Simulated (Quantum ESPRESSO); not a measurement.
# The crystal structure of PdTe₂

Merenskyite (PdTe₂) in the trigonal space group P3̄m1; a = 4.061 Å and c = 5.042 Å. The picture shows the structure after relaxing cell and atoms with PBEsol in Quantum ESPRESSO.

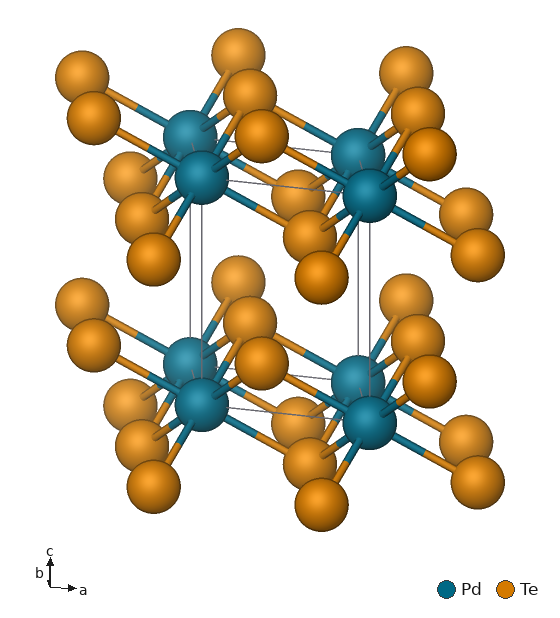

The frame is the conventional cell. Atoms beyond the cell are drawn where they complete the neighbours of those inside.

**How many Te atoms surround each Pd, and how are they arranged?** Six Te, at the corners of a distorted octahedron, 2.71 Å away.

**And seen from Te: to which atoms is it bound?** To three Pd.

**Which formula do these two numbers give?** Each Pd has 6 bonds to Te and each Te has 3 to Pd, so there are 6/3 = 2 Te for each Pd: PdTe₂.

Run time: 1.9 min on 4 MPI ranks of Intel Xeon Platinum 8488C (Sapphire Rapids), shared host (Quantum ESPRESSO's pw.x, cell relaxation, PBEsol, Te2Pd, 3 atoms, k-mesh 9×9×6, cutoff 612.3 eV).

[This study's Quantum ESPRESSO runs used version 7.5.]
